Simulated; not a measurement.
# C₂H₄O₂S: a spread of methods and bases

How do the results and run time of C₂H₄O₂S respond when the settings are drawn wide?

Program: an electronic-structure code, Gaussian basis. Level of theory: the settings change from run to run. These are calculated values, not measurements.

### Step 1. The geometry

An earlier PBE0-D4 in a triple-zeta def2 set relaxation fixed the geometry.

SMILES `O=C(S)CO`, 9 atoms, charge 0, spin multiplicity 1.

Atoms are counted from 1 here; the program's logs count them from 0.

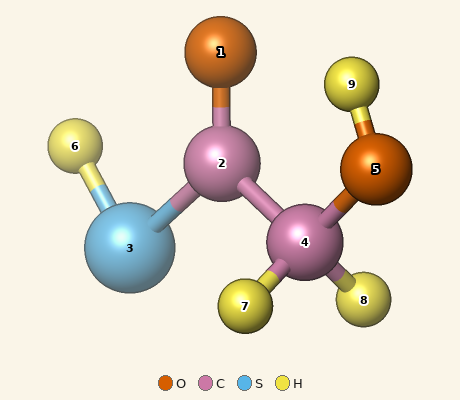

The geometry (oxygen orange, carbon pink, sulfur blue, hydrogen yellow); atoms are numbered from 1 in the order of the file.

### Step 2. CAM-B3LYP/def2-SVPD

This run has a grid of angular degree 47, finite nuclei.

File in.yaml:

```yaml
crystal:
  periodic: [false, false, false]
  atoms:
    - {symbol: O, position_ang: [-0.604143, 1.389434, -0.287983]}
    - {symbol: C, position_ang: [-0.144105, 0.450119, 0.304419]}
    - {symbol: S, position_ang: [0.087705, 0.401162, 2.059962]}
    - {symbol: C, position_ang: [0.291909, -0.802535, -0.421644]}
    - {symbol: O, position_ang: [0.046043, -0.699948, -1.784257]}
    - {symbol: H, position_ang: [-0.388986, 1.642547, 2.245650]}
    - {symbol: H, position_ang: [1.361509, -0.954739, -0.218006]}
    - {symbol: H, position_ang: [-0.242999, -1.657630, 0.013422]}
    - {symbol: H, position_ang: [-0.318533, 0.185292, -1.928761]}
basis:
  gaussian: {orbitals: def2-SVPD, final_grid: {core_spheres: 20, valence_spheres: 16, degree: 47}, nuclear_model: gaussian}
hamiltonian: {xc: {name: CAM-B3LYP}}
```

Run with:

```console
dft run in.yaml --threads 2 --pin off --events-out ev --progress --plain --max-ram 4352MiB
```

Standard output:

```text
Functional definition: CAM-B3LYP
  name "CAM-B3LYP"
  cite "Yanai, Tew & Handy, Chem. Phys. Lett. 393, 51 (2004) doi:10.1016/j.cplett.2004.06.011"
  cite "Iikura, Tsuneda, Yanai & Hirao, J. Chem. Phys. 115, 3540 (2001) doi:10.1063/1.1383587"
  cite "Becke, Phys. Rev. A 38, 3098 (1988) doi:10.1103/PhysRevA.38.3098"
  cite "Lee, Yang & Parr, Phys. Rev. B 37, 785 (1988) doi:10.1103/PhysRevB.37.785"
  cite "Vosko, Wilk & Nusair, Can. J. Phys. 58, 1200 (1980) doi:10.1139/p80-159"
  parameter alpha = 0.19
  parameter beta = 0.46
  parameter omega = 0.33/bohr
  parameter ac = 0.81
  # Exact exchange under (alpha + beta erf(omega r))/r, Becke's under what is left of 1/r.
  exchange = (1 - alpha - beta)*b88_x + beta*b88_x_sr(omega) + alpha*exact_x + beta*exact_x_lr(omega)
  correlation = (1 - ac)*vwn5_c + ac*lyp_c
1239 factors; their error is unknown
475 factors; integrals over basis functions are off by at most 2.1e-5 eV
mean field evaluation 1: about -17052.5659 eV, gradient 5.8e1 eV
mean field evaluation 2: about -17044.7458 eV, gradient 8.9e1 eV
mean field evaluation 4: about -17058.6994 eV, gradient 4.5e0 eV
mean field evaluation 8: about -17058.7386 eV, gradient 9.6e-2 eV
mean field evaluation 16: about -17058.7763 eV, gradient 8.1e-5 eV
mean field -17058.77627795 eV, -626.8984653608 hartree, gradient 3.4e-5 eV, S^2 0.000000; 0 other end points of the search recorded, 0 dependent functions left out
reference -17058.77641583 eV, -626.8984704278 hartree; 24, 24 occupied and 121, 121 virtual orbitals, 1239 factors
Total energy: -17058.77641583 eV, -626.8984704278 hartree
```

Run time: 3.7 s. Hardware: 2 threads of Arm Neoverse V2, shared host.

### Step 3. PBE-QIDH/x2c-TZVPPall

Options: coordinates scaled by 0.92, the search for lower states set to light.

File in.yaml:

```yaml
crystal:
  periodic: [false, false, false]
  atoms:
    - {symbol: O, position_ang: [-0.555811, 1.278280, -0.264944]}
    - {symbol: C, position_ang: [-0.132577, 0.414110, 0.280065]}
    - {symbol: S, position_ang: [0.080689, 0.369069, 1.895165]}
    - {symbol: C, position_ang: [0.268556, -0.738332, -0.387913]}
    - {symbol: O, position_ang: [0.042359, -0.643953, -1.641517]}
    - {symbol: H, position_ang: [-0.357867, 1.511143, 2.065998]}
    - {symbol: H, position_ang: [1.252589, -0.878359, -0.200566]}
    - {symbol: H, position_ang: [-0.223559, -1.525020, 0.012348]}
    - {symbol: H, position_ang: [-0.293050, 0.170468, -1.774460]}
basis:
  gaussian: {orbitals: x2c-TZVPPall}
hamiltonian: {xc: {name: PBE-QIDH}}
scf: {lower_state_search: light}
```

Same command.

Standard output:

```text
Functional definition: PBE-QIDH
  name "PBE-QIDH"
  cite "Brémond, Sancho-García, Pérez-Jiménez & Adamo, J. Chem. Phys. 141, 031101 (2014) doi:10.1063/1.4890314"
  cite "Perdew, Burke & Ernzerhof, Phys. Rev. Lett. 77, 3865 (1996) doi:10.1103/PhysRevLett.77.3865"
  parameter a = 3^(-1/3)
  parameter c = 1/3
  exchange = (1 - a)*pbe_x + a*exact_x
  correlation = (1 - c)*pbe_c + c*(mp2_os + mp2_ss)
1355 factors; integrals over basis functions are off by at most 9.8e-4 eV
mean field evaluation 1: about -17073.8625 eV, gradient 5.1e1 eV
mean field evaluation 2: about -17074.1866 eV, gradient 5.1e1 eV
mean field evaluation 4: about -17078.8241 eV, gradient 5.5e0 eV
mean field evaluation 8: about -17078.9049 eV, gradient 5.1e-1 eV
mean field evaluation 16: about -17078.9062 eV, gradient 4.2e-4 eV
mean field -17078.90619886 eV, -627.6382263099 hartree, gradient 2.6e-6 eV, S^2 0.000000; 0 other end points of the search recorded, 0 dependent functions left out
9 core orbitals not correlated: weight in the atoms' cores, before any rotation towards them, 1.000 or more for the frozen orbitals, at most 0.000 for the correlated occupied ones
reference -17078.90620877 eV, -627.6382266739 hartree; 15, 15 occupied and 198, 198 virtual orbitals, 1355 factors
second order -29.15029411 eV of doubles, -0.00000000 eV of singles
Total energy: -17088.62297348 eV, -627.9953111906 hartree
Relativity: scalar
```

It took 6.5 s on 2 threads of Arm Neoverse V2, shared host; peak memory 0.54 GiB.

### Step 4. wB97X-V/def2-TZVP

Set apart from the defaults: high accuracy.

File in.yaml:

```yaml
crystal:
  periodic: [false, false, false]
  atoms:
    - {symbol: O, position_ang: [-0.604143, 1.389434, -0.287983]}
    - {symbol: C, position_ang: [-0.144105, 0.450119, 0.304419]}
    - {symbol: S, position_ang: [0.087705, 0.401162, 2.059962]}
    - {symbol: C, position_ang: [0.291909, -0.802535, -0.421644]}
    - {symbol: O, position_ang: [0.046043, -0.699948, -1.784257]}
    - {symbol: H, position_ang: [-0.388986, 1.642547, 2.245650]}
    - {symbol: H, position_ang: [1.361509, -0.954739, -0.218006]}
    - {symbol: H, position_ang: [-0.242999, -1.657630, 0.013422]}
    - {symbol: H, position_ang: [-0.318533, 0.185292, -1.928761]}
basis:
  gaussian: {orbitals: def2-TZVP}
hamiltonian: {xc: {name: wB97X-V}}
accuracy: high
output: {forces: true}
```

Launched as before.

Standard output:

```text
Functional definition: wB97X-V
  name "wB97X-V"
  cite "Mardirossian & Head-Gordon, Phys. Chem. Chem. Phys. 16, 9904 (2014) doi:10.1039/C3CP54374A"
  cite "Becke, J. Chem. Phys. 107, 8554 (1997) doi:10.1063/1.475007"
  cite "Vydrov & Van Voorhis, J. Chem. Phys. 133, 244103 (2010) doi:10.1063/1.3521275"
  parameter omega = 0.3/bohr
  parameter cx = 0.167
  parameter cx1 = 0.603
  parameter cx2 = 1.194
  parameter css0 = 0.556
  parameter css1 = -0.257
  parameter cos0 = 1.219
  parameter cos1 = -1.850
  parameter b = 6.0
  parameter c = 0.01
  exchange = spin_sum(e_x_unif_sr(omega)*poly(b97_u_x, 1 - cx, cx1, cx2)) + cx*exact_x_sr(omega) + exact_x_lr(omega)
  correlation = spin_sum(e_c_pw_same_spin*poly(b97_u_same, css0, css1))
      + integral(e_c_pw_opposite_spin*poly(b97_u_opposite, cos0, cos1)) + vv10(b, c)
3365 factors; integrals over basis functions are off by at most 7.9e-9 eV
404 factors; integrals over basis functions are off by at most 2.2e-9 eV
mean field evaluation 1: about -17062.1107 eV, gradient 5.6e1 eV
mean field evaluation 2: about -17059.9899 eV, gradient 6.9e1 eV
mean field evaluation 4: about -17067.4931 eV, gradient 3.5e0 eV
mean field evaluation 8: about -17067.6913 eV, gradient 2.8e-1 eV
mean field evaluation 16: about -17067.6918 eV, gradient 4.0e-4 eV
mean field -17067.69182066 eV, -627.2261055122 hartree, gradient 7.8e-8 eV, S^2 0.000000; 0 other end points of the search recorded, 0 dependent functions left out
the calculation of the forces begins
reference -17067.69182050 eV, -627.2261055062 hartree; 24, 24 occupied and 161, 161 virtual orbitals, 3365 factors
Total energy: -17067.69182050 eV, -627.2261055062 hartree
Atom 0 at    -0.604143     1.389434    -0.287983 Å, force    -0.091228     0.198408    -0.066282 eV/Å
Atom 1 at    -0.144105     0.450119     0.304419 Å, force     0.043653    -0.063501     0.159950 eV/Å
Atom 2 at     0.087705     0.401162     2.059962 Å, force    -0.039706     0.112119     0.029793 eV/Å
Atom 3 at     0.291909    -0.802535    -0.421644 Å, force     0.125041    -0.204727     0.224812 eV/Å
Atom 4 at     0.046043    -0.699948    -1.784257 Å, force    -0.041768     0.004553    -0.286487 eV/Å
Atom 5 at    -0.388986     1.642547     2.245650 Å, force     0.028314    -0.070607     0.006463 eV/Å
Atom 6 at     1.361509    -0.954739    -0.218006 Å, force     0.026641     0.006738    -0.006490 eV/Å
Atom 7 at    -0.242999    -1.657630     0.013422 Å, force    -0.028328    -0.014496     0.003062 eV/Å
Atom 8 at    -0.318533     0.185292    -1.928761 Å, force    -0.022620     0.031514    -0.064821 eV/Å
Dipole moment:     0.068843    -0.005558     0.416581 e Å
```

Run time: 56 s. Hardware: 2 threads of Arm Neoverse V2, shared host; peak memory 1.2 GiB.

Largest force 0.329 eV/Å, dipole 2.03 D.

### Step 5. wB97/def2-mTZVPP

Set apart from the defaults: charge -1, multiplicity 2, atoms shaken by 0.03 Å, density fitting with cc-pVTZ-jkfit.

File in.yaml:

```yaml
crystal:
  periodic: [false, false, false]
  atoms:
    - {symbol: O, position_ang: [-0.560257, 1.409832, -0.243074]}
    - {symbol: C, position_ang: [-0.146149, 0.430151, 0.308228]}
    - {symbol: S, position_ang: [0.145816, 0.352862, 2.039352]}
    - {symbol: C, position_ang: [0.321467, -0.804551, -0.475433]}
    - {symbol: O, position_ang: [0.053230, -0.653016, -1.785274]}
    - {symbol: H, position_ang: [-0.401334, 1.656525, 2.215102]}
    - {symbol: H, position_ang: [1.334320, -0.979202, -0.234215]}
    - {symbol: H, position_ang: [-0.323988, -1.660461, 0.031030]}
    - {symbol: H, position_ang: [-0.288518, 0.147545, -1.928875]}
basis:
  gaussian: {orbitals: def2-mTZVPP, fitting: {mean_field: cc-pVTZ-jkfit}}
total_charge: -1
magnetization: {spin_polarized: true, initial_magnetization: 1}
hamiltonian: {xc: {name: wB97}}
output: {forces: true}
```

The command is unchanged.

Standard output:

```text
Functional definition: wB97
  name "wB97"
  cite "Chai & Head-Gordon, J. Chem. Phys. 128, 084106 (2008) doi:10.1063/1.2834918"
  cite "Becke, J. Chem. Phys. 107, 8554 (1997) doi:10.1063/1.475007"
  parameter omega = 0.4/bohr
  parameter cx1 = 1.13116
  parameter cx2 = -2.74915
  parameter cx3 = 12.0900
  parameter cx4 = -5.71642
  parameter css1 = -2.55352
  parameter css2 = 11.8926
  parameter css3 = -26.9452
  parameter css4 = 17.0927
  parameter cos1 = 3.99051
  parameter cos2 = -17.0066
  parameter cos3 = 1.07292
  parameter cos4 = 8.88211
  # The coefficients of nought are those of the uniform gas.
  exchange = spin_sum(e_x_unif_sr(omega)*poly(b97_u_x, 1, cx1, cx2, cx3, cx4)) + exact_x_lr(omega)
  correlation = spin_sum(e_c_pw_same_spin*poly(b97_u_same, 1, css1, css2, css3, css4))
      + integral(e_c_pw_opposite_spin*poly(b97_u_opposite, 1, cos1, cos2, cos3, cos4))
557 factors; integrals over basis functions are off by at most 1.4e-1 eV
557 factors; integrals over basis functions are off by at most 9.9e-5 eV
mean field evaluation 1: about -17065.0035 eV, gradient 2.7e1 eV
mean field evaluation 2: about -17065.1179 eV, gradient 3.0e1 eV
mean field evaluation 4: about -17067.8785 eV, gradient 1.4e0 eV
mean field evaluation 8: about -17067.8955 eV, gradient 9.9e-2 eV
mean field evaluation 16: about -17067.8969 eV, gradient 2.8e-3 eV
mean field -17067.89693052 eV, -627.2336431606 hartree, gradient 5.4e-5 eV, S^2 0.755860; 2 other end points of the search recorded, 0 dependent functions left out
the calculation of the forces begins
reference -17067.89692337 eV, -627.2336428978 hartree; 25, 24 occupied and 108, 109 virtual orbitals, 557 factors
Total energy: -17067.89692337 eV, -627.2336428978 hartree
Atom 0 at    -0.560257     1.409832    -0.243074 Å, force    -2.266437     6.413680    -3.605254 eV/Å
Atom 1 at    -0.146149     0.430151     0.308228 Å, force     1.658797    -5.949400     1.310424 eV/Å
Atom 2 at     0.145816     0.352862     2.039352 Å, force    -0.242177     1.868763     1.800117 eV/Å
Atom 3 at     0.321467    -0.804551    -0.475433 Å, force    -2.761121    -0.317567     4.183526 eV/Å
Atom 4 at     0.053230    -0.653016    -1.785274 Å, force     2.167909    -5.553747    -1.821185 eV/Å
Atom 5 at    -0.401334     1.656525     2.215102 Å, force     0.662351    -1.871360    -0.049113 eV/Å
Atom 6 at     1.334320    -0.979202    -0.234215 Å, force     1.794743    -0.735808    -0.253661 eV/Å
Atom 7 at    -0.323988    -1.660461     0.031030 Å, force     1.274710     0.650990    -1.138161 eV/Å
Atom 8 at    -0.288518     0.147545    -1.928875 Å, force    -2.288774     5.494451    -0.426694 eV/Å
Dipole moment:     0.134752    -0.215801     0.088488 e Å
```

It took 10 s on 2 threads of Arm Neoverse V2, shared host.

Largest force 7.699 eV/Å, ⟨S²⟩ 0.756.

### Step 6. PBE-QIDH/aug-pcseg-2

This run has atoms shaken by 0.15 Å, a grid of angular degree 23.

File in.yaml:

```yaml
crystal:
  periodic: [false, false, false]
  atoms:
    - {symbol: O, position_ang: [-0.429459, 1.391743, -0.299465]}
    - {symbol: C, position_ang: [0.160819, 0.350036, 0.242411]}
    - {symbol: S, position_ang: [-0.013483, 0.386755, 1.923812]}
    - {symbol: C, position_ang: [0.291813, -0.588913, -0.464550]}
    - {symbol: O, position_ang: [0.281608, -0.525991, -2.038646]}
    - {symbol: H, position_ang: [-0.386448, 1.797218, 2.180718]}
    - {symbol: H, position_ang: [1.339676, -0.884527, -0.306703]}
    - {symbol: H, position_ang: [-0.157107, -1.584197, 0.049148]}
    - {symbol: H, position_ang: [-0.094723, 0.056536, -1.725535]}
basis:
  gaussian: {orbitals: aug-pcseg-2, final_grid: {core_spheres: 8, valence_spheres: 7, degree: 23}}
hamiltonian: {xc: {name: PBE-QIDH}}
output: {forces: true}
```

Same command.

Standard output:

```text
Functional definition: PBE-QIDH
  name "PBE-QIDH"
  cite "Brémond, Sancho-García, Pérez-Jiménez & Adamo, J. Chem. Phys. 141, 031101 (2014) doi:10.1063/1.4890314"
  cite "Perdew, Burke & Ernzerhof, Phys. Rev. Lett. 77, 3865 (1996) doi:10.1103/PhysRevLett.77.3865"
  parameter a = 3^(-1/3)
  parameter c = 1/3
  exchange = (1 - a)*pbe_x + a*exact_x
  correlation = (1 - c)*pbe_c + c*(mp2_os + mp2_ss)
2027 factors; integrals over basis functions are off by at most 8.1e-4 eV
mean field evaluation 1: about -17032.9453 eV, gradient 5.5e1 eV
mean field evaluation 2: about -17033.1221 eV, gradient 5.5e1 eV
mean field evaluation 4: about -17039.1564 eV, gradient 1.1e1 eV
mean field evaluation 8: about -17039.4413 eV, gradient 7.4e-1 eV
mean field evaluation 16: about -17039.4445 eV, gradient 1.7e-3 eV
mean field -17039.44445189 eV, -626.1880338566 hartree, gradient 4.9e-6 eV, S^2 0.000000; 0 other end points of the search recorded, 0 dependent functions left out
9 core orbitals not correlated: weight in the atoms' cores, before any rotation towards them, 1.000 or more for the frozen orbitals, at most 0.000 for the correlated occupied ones
reference -17039.44447262 eV, -626.1880346183 hartree; 15, 15 occupied and 302, 302 virtual orbitals, 2027 factors
second order -30.65787473 eV of doubles, -0.00000000 eV of singles
the calculation of the forces begins
Total energy: -17049.66376419 eV, -626.5635866569 hartree
Atom 0 at    -0.429459     1.391743    -0.299465 Å, force     2.551794    -1.880886     0.613269 eV/Å
Atom 1 at     0.160819     0.350036     0.242411 Å, force    -8.566720    20.541291     7.532382 eV/Å
Atom 2 at    -0.013483     0.386755     1.923812 Å, force     0.402842     1.235891     3.160079 eV/Å
Atom 3 at     0.291813    -0.588913    -0.464550 Å, force     6.418281   -21.624576    -9.917492 eV/Å
Atom 4 at     0.281608    -0.525991    -2.038646 Å, force     9.936487   -16.659257    -2.713503 eV/Å
Atom 5 at    -0.386448     1.797218     2.180718 Å, force     0.753852    -2.653122    -1.220210 eV/Å
Atom 6 at     1.339676    -0.884527    -0.306703 Å, force     0.321149    -0.473317    -0.070132 eV/Å
Atom 7 at    -0.157107    -1.584197     0.049148 Å, force     0.481624     2.107215    -1.771945 eV/Å
Atom 8 at    -0.094723     0.056536    -1.725535 Å, force   -12.299307    19.406761     4.387553 eV/Å
Dipole moment:     0.105451    -0.236860     0.640449 e Å
```

It took 41 s on 2 threads of Arm Neoverse V2, shared host; peak memory 1.5 GiB.

Largest force 24.641 eV/Å, dipole 3.32 D.

### Step 7. PBE0-DH/cc-pVTZ-DK

Set apart from the defaults: charge +1, multiplicity 2.

File in.yaml:

```yaml
crystal:
  periodic: [false, false, false]
  atoms:
    - {symbol: O, position_ang: [-0.604143, 1.389434, -0.287983]}
    - {symbol: C, position_ang: [-0.144105, 0.450119, 0.304419]}
    - {symbol: S, position_ang: [0.087705, 0.401162, 2.059962]}
    - {symbol: C, position_ang: [0.291909, -0.802535, -0.421644]}
    - {symbol: O, position_ang: [0.046043, -0.699948, -1.784257]}
    - {symbol: H, position_ang: [-0.388986, 1.642547, 2.245650]}
    - {symbol: H, position_ang: [1.361509, -0.954739, -0.218006]}
    - {symbol: H, position_ang: [-0.242999, -1.657630, 0.013422]}
    - {symbol: H, position_ang: [-0.318533, 0.185292, -1.928761]}
basis:
  gaussian: {orbitals: cc-pVTZ-DK}
total_charge: 1
magnetization: {spin_polarized: true, initial_magnetization: 1}
hamiltonian: {xc: {name: PBE0-DH}}
output: {forces: true}
```

Launched as before.

Standard output:

```text
Functional definition: PBE0-DH
  name "PBE0-DH"
  cite "Brémond & Adamo, J. Chem. Phys. 135, 024106 (2011) doi:10.1063/1.3604569"
  cite "Perdew, Burke & Ernzerhof, Phys. Rev. Lett. 77, 3865 (1996) doi:10.1103/PhysRevLett.77.3865"
  parameter a = 1/2
  parameter c = 1/8
  exchange = (1 - a)*pbe_x + a*exact_x
  correlation = (1 - c)*pbe_c + c*(mp2_os + mp2_ss)
1233 factors; integrals over basis functions are off by at most 1.1e-3 eV
mean field evaluation 1: about -17065.4481 eV, gradient 5.7e1 eV
mean field evaluation 2: about -17065.6490 eV, gradient 5.7e1 eV
mean field evaluation 4: about -17076.4526 eV, gradient 2.1e1 eV
mean field evaluation 8: about -17078.7671 eV, gradient 5.7e-1 eV
mean field evaluation 16: about -17078.7790 eV, gradient 2.2e-2 eV
mean field evaluation 32: about -17078.7790 eV, gradient 4.0e-4 eV
mean field evaluation 64: about -17078.5412 eV, gradient 6.3e0 eV
mean field evaluation 96: about -17075.8878 eV, gradient 5.7e0 eV
mean field -17078.83605226 eV, -627.6356484698 hartree, gradient 2.9e-6 eV, S^2 0.765358; 8 other end points of the search recorded, 0 dependent functions left out
9 core orbitals not correlated: weight in the atoms' cores, before any rotation towards them, 1.000 or more for the frozen orbitals, at most 0.000 for the correlated occupied ones
reference -17078.83606847 eV, -627.6356490653 hartree; 15, 14 occupied and 186, 187 virtual orbitals, 1233 factors
second order -31.25522750 eV of doubles, -0.00000000 eV of singles
the calculation of the forces begins
Total energy: -17082.74297190 eV, -627.7792251184 hartree
Relativity: scalar
Atom 0 at    -0.604143     1.389434    -0.287983 Å, force     0.070685     0.012940     0.611253 eV/Å
Atom 1 at    -0.144105     0.450119     0.304419 Å, force     0.261415    -0.141827     1.345552 eV/Å
Atom 2 at     0.087705     0.401162     2.059962 Å, force    -0.243501     0.286033    -0.900755 eV/Å
Atom 3 at     0.291909    -0.802535    -0.421644 Å, force     0.088939    -0.729863    -1.434555 eV/Å
Atom 4 at     0.046043    -0.699948    -1.784257 Å, force    -0.241095     0.744034     0.703318 eV/Å
Atom 5 at    -0.388986     1.642547     2.245650 Å, force    -0.026609     0.126779     0.176864 eV/Å
Atom 6 at     1.361509    -0.954739    -0.218006 Å, force    -0.084812     0.337569     0.166562 eV/Å
Atom 7 at    -0.242999    -1.657630     0.013422 Å, force    -0.112468     0.276097     0.143451 eV/Å
Atom 8 at    -0.318533     0.185292    -1.928761 Å, force     0.287446    -0.911762    -0.811689 eV/Å
Dipole moment:    -0.010003     0.252756     0.590493 e Å
```

Run time: 60 s. Hardware: 2 threads of Arm Neoverse V2, shared host; peak memory 1 GiB.

Largest force 1.612 eV/Å, ⟨S²⟩ 0.765.

### Step 8. wB97X-V/def2-TZVPD

Set apart from the defaults: multiplicity 3, a grid of angular degree 11.

in.yaml, as its differences from that of step 7:

```diff
@@ -13,6 +13,4 @@
 basis:
-  gaussian: {orbitals: cc-pVTZ-DK}
-total_charge: 1
-magnetization: {spin_polarized: true, initial_magnetization: 1}
-hamiltonian: {xc: {name: PBE0-DH}}
-output: {forces: true}
+  gaussian: {orbitals: def2-TZVPD, final_grid: {core_spheres: 5, valence_spheres: 4, degree: 11}}
+magnetization: {spin_polarized: true, initial_magnetization: 2}
+hamiltonian: {xc: {name: wB97X-V}}
```

Launched as before.

Standard output:

```text
Functional definition: wB97X-V
  name "wB97X-V"
  cite "Mardirossian & Head-Gordon, Phys. Chem. Chem. Phys. 16, 9904 (2014) doi:10.1039/C3CP54374A"
  cite "Becke, J. Chem. Phys. 107, 8554 (1997) doi:10.1063/1.475007"
  cite "Vydrov & Van Voorhis, J. Chem. Phys. 133, 244103 (2010) doi:10.1063/1.3521275"
  parameter omega = 0.3/bohr
  parameter cx = 0.167
  parameter cx1 = 0.603
  parameter cx2 = 1.194
  parameter css0 = 0.556
  parameter css1 = -0.257
  parameter cos0 = 1.219
  parameter cos1 = -1.850
  parameter b = 6.0
  parameter c = 0.01
  exchange = spin_sum(e_x_unif_sr(omega)*poly(b97_u_x, 1 - cx, cx1, cx2)) + cx*exact_x_sr(omega) + exact_x_lr(omega)
  correlation = spin_sum(e_c_pw_same_spin*poly(b97_u_same, css0, css1))
      + integral(e_c_pw_opposite_spin*poly(b97_u_opposite, cos0, cos1)) + vv10(b, c)
1216 factors; their error is unknown
397 factors; integrals over basis functions are off by at most 3.2e-5 eV
mean field evaluation 1: about -17054.4203 eV, gradient 4.4e1 eV
mean field evaluation 2: about -17038.0416 eV, gradient 7.7e1 eV
mean field evaluation 4: about -17062.2411 eV, gradient 5.7e0 eV
mean field evaluation 8: about -17062.4866 eV, gradient 5.4e-1 eV
mean field evaluation 16: about -17062.5084 eV, gradient 2.1e-1 eV
mean field evaluation 32: about -17062.5804 eV, gradient 6.4e0 eV
mean field -17063.20240920 eV, -627.0611226841 hartree, gradient 1.7e-5 eV, S^2 2.009056; 2 other end points of the search recorded, 0 dependent functions left out
reference -17063.20240813 eV, -627.0611226447 hartree; 25, 23 occupied and 211, 213 virtual orbitals, 1216 factors
Total energy: -17063.20240813 eV, -627.0611226447 hartree
```

Wall time 30 s (2 threads of Arm Neoverse V2, shared host); peak memory 1.2 GiB.

⟨S²⟩ 2.009.

[end of part 1 of 2]
